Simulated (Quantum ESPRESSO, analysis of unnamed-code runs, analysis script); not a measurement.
## How much does a low cutoff cost V_O in SnO2 (P4_2/mnm)? (Quantum ESPRESSO)

Aim: the levels and formation energies of V_O in SnO2 (P4_2/mnm), first at a low plane-wave cutoff, which gives cheap structures, then at a higher one. The model is a cell of 72 host atoms with 1 O taken out.

Method: two cutoffs on one cell, in Quantum ESPRESSO 7.5.

## 1. Starting point

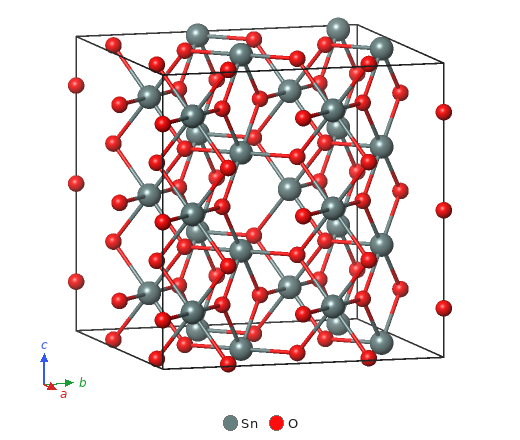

The starting structure, seen slightly off an axis (tin teal, oxygen red). Bonds to atoms that aren't drawn are left out. Some periodic images of atoms are drawn too.

The cell holds 71 atoms: 24 Sn and 47 O. Cell: a = 9.445 Å, b = 9.445 Å, c = 9.540 Å, α = 90.0°, β = 90.0°, γ = 90.0°. It derives from SnO2 (space group P4_2/mnm). Nearest the centre at fractional (0.403, 0.597, 0.500): Sn25 at 2.04 Å, Sn61 at 2.05 Å, Sn67 at 2.05 Å, O44 at 2.60 Å, O64 at 2.89 Å, O28 at 2.89 Å, O12 at 2.89 Å, O29 at 2.89 Å.

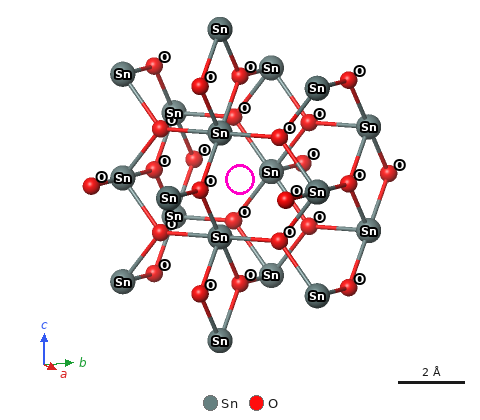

The atoms within 5 Å of the centre. A ring marks the centre wherever it is empty.

As a file:

```
CELL_PARAMETERS angstrom
9.44489 0.00000 0.00000
0.00000 9.44489 0.00000
0.00000 0.00000 9.54039
ATOMIC_POSITIONS crystal
Sn 0.25000 0.25000 0.16667
Sn 0.00000 0.00000 0.00000
O 0.09720 0.40280 0.16667
O 0.40280 0.09720 0.16667
O 0.15280 0.15280 0.00000
O 0.34720 0.34720 0.00000
Sn 0.25000 0.25000 0.50000
Sn 0.00000 0.00000 0.33333
O 0.09720 0.40280 0.50000
O 0.40280 0.09720 0.50000
O 0.15280 0.15280 0.33333
O 0.34720 0.34720 0.33333
Sn 0.25000 0.25000 0.83333
Sn 0.00000 0.00000 0.66667
O 0.09720 0.40280 0.83333
O 0.40280 0.09720 0.83333
O 0.15280 0.15280 0.66667
O 0.34720 0.34720 0.66667
Sn 0.25000 0.75000 0.16667
Sn 0.00000 0.50000 0.00000
O 0.09720 0.90280 0.16667
O 0.40280 0.59720 0.16667
O 0.15280 0.65280 0.00000
O 0.34720 0.84720 0.00000
Sn 0.25000 0.75000 0.50000
Sn 0.00000 0.50000 0.33333
O 0.09720 0.90280 0.50000
O 0.15280 0.65280 0.33333
O 0.34720 0.84720 0.33333
Sn 0.25000 0.75000 0.83333
Sn 0.00000 0.50000 0.66667
O 0.09720 0.90280 0.83333
O 0.40280 0.59720 0.83333
O 0.15280 0.65280 0.66667
O 0.34720 0.84720 0.66667
Sn 0.75000 0.25000 0.16667
Sn 0.50000 0.00000 0.00000
O 0.59720 0.40280 0.16667
O 0.90280 0.09720 0.16667
O 0.65280 0.15280 0.00000
O 0.84720 0.34720 0.00000
Sn 0.75000 0.25000 0.50000
Sn 0.50000 0.00000 0.33333
O 0.59720 0.40280 0.50000
O 0.90280 0.09720 0.50000
O 0.65280 0.15280 0.33333
O 0.84720 0.34720 0.33333
Sn 0.75000 0.25000 0.83333
Sn 0.50000 0.00000 0.66667
O 0.59720 0.40280 0.83333
O 0.90280 0.09720 0.83333
O 0.65280 0.15280 0.66667
O 0.84720 0.34720 0.66667
Sn 0.75000 0.75000 0.16667
Sn 0.50000 0.50000 0.00000
O 0.59720 0.90280 0.16667
O 0.90280 0.59720 0.16667
O 0.65280 0.65280 0.00000
O 0.84720 0.84720 0.00000
Sn 0.75000 0.75000 0.50000
Sn 0.50000 0.50000 0.33333
O 0.59720 0.90280 0.50000
O 0.90280 0.59720 0.50000
O 0.65280 0.65280 0.33333
O 0.84720 0.84720 0.33333
Sn 0.75000 0.75000 0.83333
Sn 0.50000 0.50000 0.66667
O 0.59720 0.90280 0.83333
O 0.90280 0.59720 0.83333
O 0.65280 0.65280 0.66667
O 0.84720 0.84720 0.66667
```

Screening for the image-charge correction: ε∞ = (4.58, 4.58, 4.84) along x, y and z, ε0 = (13.34, 13.34, 10.15) along x, y and z, from a response run on this crystal (DFPT, PBEsol, ph.x of Quantum ESPRESSO) at that run's own cell.

The relaxed host is scaled by −1.1 % along all axes; the dielectric constants are those of the unstrained host.

The cell's shortest repeat is 9.4 Å.

## 2. The charge states at 27 Ry

Each charge needs its own total energy at its own relaxed structure. The first state starts from small random displacements of the atoms near the defect, and the others from the structure of a charge already relaxed. A uniform background keeps charged cells neutral.

Method: Quantum ESPRESSO plane-wave DFT, PBEsol, GBRV 1.5 PBEsol potentials. One state in full; the table below says how the others differ.

The input, pw.in:

```
&CONTROL
  calculation = 'relax'
  prefix = 'pwscf'
  outdir = './tmp'
  pseudo_dir = './pseudo'
  tprnfor = .true.
  disk_io = 'low'
  nstep = 70
  forc_conv_thr = 0.0019
  etot_conv_thr = 0.0001
/
&SYSTEM
  ibrav = 0
  nat = 71
  ntyp = 2
  ecutwfc = 27
  ecutrho = 216
  nbnd = 312
  occupations = 'fixed'
  tot_charge = 2
  nosym = .true.
/
&ELECTRONS
  conv_thr = 7d-08
  electron_maxstep = 100
  mixing_beta = 0.5
/
&IONS
  ion_dynamics = 'bfgs'
/
ATOMIC_SPECIES
Sn   118.7100 sn_pbesol_v1.4.uspp.F.UPF
O     15.9990 o_pbesol_v1.2.uspp.F.UPF
CELL_PARAMETERS angstrom
   9.4448861820    0.0000000000    0.0000000000
   0.0000000000    9.4448861820    0.0000000000
   0.0000000000    0.0000000000    9.5403883203
ATOMIC_POSITIONS crystal
Sn     0.2500000000    0.2500000000    0.1666666666
Sn     0.0000000000    0.0000000000    0.0000000000
[... 9 atom lines left out ...]
O      0.3498918632    0.3436700095    0.3304790431
[... 5 atom lines left out ...]
O      0.3426140455    0.3447764093    0.6676926967
[... 6 atom lines left out ...]
Sn     0.2465663055    0.7509468510    0.4961227933
[... 2 atom lines left out ...]
O      0.1515146271    0.6554149012    0.3377079674
O      0.3435604114    0.8507159646    0.3348719992
[... 4 atom lines left out ...]
O      0.1560515387    0.6552423978    0.6700165427
O      0.3475202421    0.8420996630    0.6680232005
[... 8 atom lines left out ...]
O      0.5983545843    0.4045867692    0.4952013300
[... 16 atom lines left out ...]
Sn     0.4966467964    0.4998169513    0.3373847479
[... 2 atom lines left out ...]
O      0.6527988534    0.6571586271    0.3303635741
[... 2 atom lines left out ...]
Sn     0.4963945711    0.5013246514    0.6702731709
[... 2 atom lines left out ...]
O      0.6528127825    0.6505912686    0.6619022716
O      0.8472032907    0.8472032907    0.6666666667
K_POINTS crystal
1
0.25 0.25 0.25 1.0
```

The input, pp_potential.in:

```
&INPUTPP
  prefix = 'pwscf'
  outdir = './tmp'
  filplot = 'potential.dat'
  plot_num = 11
/
&PLOT
  nfile = 1
  filepp(1) = 'potential.dat'
  iflag = 3
  output_format = 6
  fileout = 'potential.cube'
/
```

On the command line:

```console
OMP_NUM_THREADS=1 mpirun -n 4 pw.x -in pw.in > pw.out
OMP_NUM_THREADS=1 mpirun -n 4 pp.x -in pp_potential.in > pp_potential.out
```

The log of the run:

```text
[shortened: banners, details of potentials and solvers, and blank lines are left out]
     one sub-group per band group will be used
     scalapack distributed-memory algorithm (size of sub-group:  2*  2 procs)
     bravais-lattice index     =            0
     lattice parameter (alat)  =      17.8482  a.u.
     unit-cell volume          =    5743.2287 (a.u.)^3
     number of atoms/cell      =           71
     number of atomic types    =            2
     number of electrons       =       616.00
     number of Kohn-Sham states=          312
     kinetic-energy cutoff     =      27.0000  Ry
     charge density cutoff     =     216.0000  Ry
     scf convergence threshold =      7.0E-08
     mixing beta               =       0.5000
     number of iterations used =            8  plain     mixing
     energy convergence thresh.=      1.0E-04
     force convergence thresh. =      1.9E-03
     Exchange-correlation= SLA  PW   PSX  PSC
                           (   1   4  10   8   0   0   0)
[...]
total energy              =   -5329.26165743 Ry
     estimated scf accuracy    <       0.00000001 Ry
     iteration #  8     ecut=    27.00 Ry     beta= 0.50
[...]
k = 0.2500 0.2500 0.2475 ( 13609 PWs)   bands (ev):
   -11.8133 -11.6741 -11.6305 -11.6052 -11.4957 -11.4648 -11.3350 -11.3062
[...]
highest occupied, lowest unoccupied level (ev):     9.2887   11.2626
!    total energy              =   -5329.26165743 Ry
     estimated scf accuracy    <          2.1E-10 Ry
[...]
convergence has been achieved in   8 iterations
     Forces acting on atoms (cartesian axes, Ry/au):
     atom    1 type  1   force =    -0.00011673    0.00010939   -0.00057883
[...]
Total force =     0.006168     Total SCF correction =     0.000057
[...]
bfgs converged in  15 scf cycles and  14 bfgs steps
[...]
End of BFGS Geometry Optimization
     Final energy             =   -5329.2616574293 Ry
[...]
ATOMIC_POSITIONS (crystal)
Sn               0.2486128849        0.2509043623        0.1664118535
[...]
JOB DONE.
```

Wall time 29 min (4 MPI ranks of Arm Neoverse V1, shared host); peak memory 1.6 GiB; 1.9 h of CPU time.

The runs, on 4 MPI ranks of Arm Neoverse V1, shared host:

| charge | moment held (μB) | k-points | occupations | outcome | force calls | largest force component (eV/Å) | time |
| --- | --- | --- | --- | --- | --- | --- | --- |
| +2 | no spin | one point at (¼, ¼, ¼) | fixed | converged | 15 | 0.032 | 29 min |
| 0 | no spin | one point at (¼, ¼, ¼) | fixed | converged | 16 | 0.028 | 33 min |
| +1 | 1 | one point at (¼, ¼, ¼) | fixed | converged | 11 | 0.031 | 41 min |

## 3. The charge states at 40 Ry

Each charge needs its own total energy at its own relaxed structure. These runs start from structures relaxed at a lower cutoff in the same cell. A uniform background keeps charged cells neutral.

Method: Quantum ESPRESSO plane-wave DFT, PBEsol, GBRV 1.5 PBEsol potentials. One state in full; the table below says how the others differ.

The input, pw.in:

```
&CONTROL
  calculation = 'relax'
  prefix = 'pwscf'
  outdir = './tmp'
  pseudo_dir = './pseudo'
  tprnfor = .true.
  disk_io = 'low'
  nstep = 70
  forc_conv_thr = 0.00097
  etot_conv_thr = 0.0001
/
&SYSTEM
  ibrav = 0
  nat = 71
  ntyp = 2
  ecutwfc = 40
  ecutrho = 324
  nbnd = 312
  occupations = 'fixed'
  tot_charge = 2
  nosym = .true.
/
&ELECTRONS
  conv_thr = 7d-08
  electron_maxstep = 100
  mixing_beta = 0.5
/
&IONS
  ion_dynamics = 'bfgs'
/
ATOMIC_SPECIES
Sn   118.7100 sn_pbesol_v1.4.uspp.F.UPF
O     15.9990 o_pbesol_v1.2.uspp.F.UPF
CELL_PARAMETERS angstrom
   9.4448861820    0.0000000000    0.0000000000
   0.0000000000    9.4448861820    0.0000000000
   0.0000000000    0.0000000000    9.5403883203
ATOMIC_POSITIONS crystal
Sn     0.2486128849    0.2509043623    0.1664118535
Sn     0.0057474950   -0.0058205068   -0.0000230945
[... 9 atom lines left out ...]
O      0.3457858065    0.3551207150    0.3365967452
[... 5 atom lines left out ...]
O      0.3456592299    0.3553411514    0.6632788983
[... 6 atom lines left out ...]
Sn     0.2342964905    0.7658813720    0.4998829978
[... 2 atom lines left out ...]
O      0.1623857341    0.6459870409    0.3394743088
O      0.3542957885    0.8375302821    0.3393819060
[... 4 atom lines left out ...]
O      0.1623297548    0.6462237026    0.6605542665
O      0.3543268085    0.8374349590    0.6604592490
[... 8 atom lines left out ...]
O      0.5883546529    0.4118737569    0.5000026700
[... 16 atom lines left out ...]
Sn     0.5118188899    0.4881283519    0.3198623451
[... 2 atom lines left out ...]
O      0.6444647037    0.6546002883    0.3367644568
[... 2 atom lines left out ...]
Sn     0.5118776833    0.4882618904    0.6802819991
[... 2 atom lines left out ...]
O      0.6446413709    0.6545483051    0.6635325439
O      0.8458111616    0.8474688899    0.6670151368
K_POINTS crystal
1
0.25 0.25 0.25 1.0
```

pp_potential.in is that of step 2.

The log of the run:

```text
[shortened: banners, details of potentials and solvers, and blank lines are left out]
[banner, memory and clock lines left out]
     one sub-group per band group will be used
     bravais-lattice index     =            0
     lattice parameter (alat)  =      17.8482  a.u.
     unit-cell volume          =    5743.2287 (a.u.)^3
     number of atoms/cell      =           71
     number of atomic types    =            2
     number of electrons       =       616.00
     number of Kohn-Sham states=          312
     kinetic-energy cutoff     =      40.0000  Ry
     charge density cutoff     =     324.0000  Ry
     scf convergence threshold =      7.0E-08
     mixing beta               =       0.5000
     number of iterations used =            8  plain     mixing
     energy convergence thresh.=      1.0E-04
     force convergence thresh. =      9.7E-04
     Exchange-correlation= SLA  PW   PSX  PSC
                           (   1   4  10   8   0   0   0)
     nstep                     =           70
[...]
energy             new  =   -5332.0054129567 Ry
     new trust radius        =       0.0022108758 bohr
[...]
ATOMIC_POSITIONS (crystal)
Sn               0.2485860830        0.2509003201        0.1663633710
[...]
Self-consistent Calculation
[...]
k = 0.2500 0.2500 0.2475 ( 24529 PWs)   bands (ev):
   -11.8688 -11.7364 -11.6964 -11.6699 -11.5653 -11.5303 -11.4023 -11.3719
[...]
highest occupied, lowest unoccupied level (ev):     9.2895   11.2941
!    total energy              =   -5332.00559712 Ry
[...]
convergence has been achieved in   7 iterations
     Forces acting on atoms (cartesian axes, Ry/au):
     atom    1 type  1   force =     0.00019029    0.00024269    0.00037796
[...]
Total force =     0.004742     Total SCF correction =     0.000078
[...]
bfgs converged in   5 scf cycles and   4 bfgs steps
[...]
End of BFGS Geometry Optimization
     Final energy             =   -5332.0055971199 Ry
[...]
ATOMIC_POSITIONS (crystal)
Sn               0.2485889234        0.2510041889        0.1662707205
```

The job ended after 15 min (4 MPI ranks; peak memory 3.1 GiB).

The runs, on 4 MPI ranks of Arm Neoverse V1, shared host:

| charge | moment held (μB) | k-points | occupations | outcome | force calls | largest force component (eV/Å) | time |
| --- | --- | --- | --- | --- | --- | --- | --- |
| +2 | no spin | one point at (¼, ¼, ¼) | fixed | converged | 5 | 0.025 | 15 min |
| 0 | no spin | one point at (¼, ¼, ¼) | fixed | converged | 2 | 0.016 | 6.8 min |
| +1 | 1 | one point at (¼, ¼, ¼) | fixed | converged | 2 | 0.024 | 13 min |

## 4. Corrections

A charged cell interacts with its periodic copies and the background. The energy of a point charge, screened by the host's static dielectric constant, removes the leading part. The potential at far atoms (Gaussian weight of 0.7 Å), less the host's and less the model's, gives a shift, which enters times the charge. Each cutoff has its own host run, band edges and elemental references.

The cutoff of 27 Ry, by state, in eV:

| charge | moment (μB) | energy over the host, electrons at the valence top | point-charge term | shift at far sites | its spread | correction |
| --- | --- | --- | --- | --- | --- | --- |
| +2 | 0 | 437.535 | 0.703 | -0.140 | 0.102 | 0.423 |
| 0 | 0 | 440.145 | 0.000 | -0.076 | 0.047 | 0.000 |
| +1 | 1 | 438.964 | 0.176 | -0.111 | 0.044 | 0.064 |

The cutoff of 40 Ry, by state, in eV:

| charge | moment (μB) | energy over the host, electrons at the valence top | point-charge term | shift at far sites | its spread | correction |
| --- | --- | --- | --- | --- | --- | --- |
| +2 | 0 | 437.892 | 0.703 | -0.141 | 0.104 | 0.420 |
| 0 | 0 | 440.510 | 0.000 | -0.075 | 0.047 | 0.000 |
| +1 | 1 | 439.333 | 0.176 | -0.112 | 0.044 | 0.064 |

## 5. Side by side

Gap and levels in eV, each from its own valence top; in brackets without the correction:

| cutoff | gap | (+2/+1) | (+1/0) |
| --- | --- | --- | --- |
| 27 Ry | 1.218 | 1.070 (1.429) | 1.117 (1.181) |
| 40 Ry | 1.254 | 1.085 (1.441) | 1.113 (1.177) |

Formation energies in eV, Fermi level at the valence top, the exchanged atoms taken from or given to their elements:

| charge | 27 Ry | 40 Ry | difference |
| --- | --- | --- | --- |
| +2 | 1.901 | 1.862 | -0.039 |
| +1 | 2.971 | 2.947 | -0.024 |
| 0 | 4.088 | 4.060 | -0.028 |

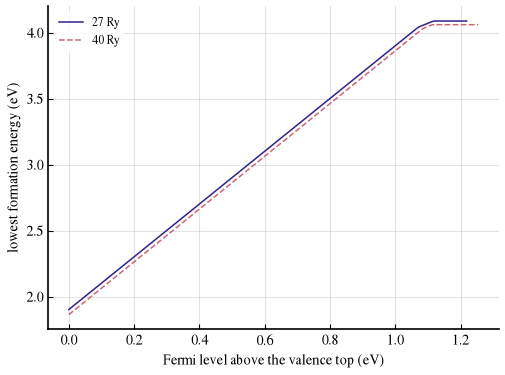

Lowest formation energy against the Fermi level, by cutoff.

## 6. Results

| Property | Result |
| --- | --- |
| difference in the gap | 0.036 eV |
| largest difference in a level | 0.015 eV |
| largest difference in a formation energy | 0.039 eV |

The corrected levels differ by at most 0.015 eV, at (+2/+1), the gaps by 0.036 eV and the formation energies by 0.039 eV. The cutoff of 27 Ry gives (+2/+1) at 1.07 and (+1/0) at 1.12 eV from the valence top, in doubt (see the remarks), in a gap of 1.22 eV (charges 0 to +2 were run). The cutoff of 40 Ry gives (+2/+1) at 1.08 and (+1/0) at 1.11 eV from the valence top, in doubt (see the remarks), in a gap of 1.25 eV (charges 0 to +2 were run). From the first structures the second relaxations gained at most 0.003 eV. The remarks that follow take the numbers of the cutoff of 40 Ry. (+2/+1) stands at 1.08 eV corrected and at 1.52 eV with the shift of the neutral cell alone and (+1/0) stands at 1.11 eV corrected and at 1.25 eV with the shift of the neutral cell alone; the second value is within 0.25 eV of a band edge or past it. The correction assumes a bound carrier. (+1/0) lies within 0.15 eV of a band edge, inside the error of the method. The cell is strained by -1.05 % along each axis, and the dielectric constants are those of the unstrained crystal. The potential shift scatters over the far sites; times the charge that is up to 0.21 eV, a measure of how far the corrections hold. Under Sn-rich conditions the lowest formation energy of the charges run is negative for Fermi levels from 0.00 to 0.38 eV. The elemental reference is the O2 molecule, taken at 0 K, with no correction of the binding and no zero-point energy. Core time for the states listed: 6.8 h with the cutoff of 27 Ry, the first from displaced ideal sites and the others chained to it, 2.3 h with the cutoff of 40 Ry from relaxed ones, on shared hosts. Two cutoffs alone don't show that the higher one is converged. Limits: one k-point off the zone centre stands for the whole zone; PBEsol makes the gap too small and tends to spread out bound carriers; spin–orbit coupling, which can matter with heavy atoms, is left out.

[Logs are printed without paths, hosts, clocks, repeated set-up lines and the standing remarks that a program may print on its own settings, such as how far it seeks lower states.]

[Hosts, paths, dates, database ids (printed as entryN), source tags and the programs' standing remarks are cut or masked in the printed files.]

[Where a table of states has a column of steps, it counts the stored structures, which are thinned; the runs took as many ionic steps or more.]

[For some hosts the program warned that the k-mesh of the response run may be too coarse for force constants and the static dielectric constant; such warnings are not shown here.]
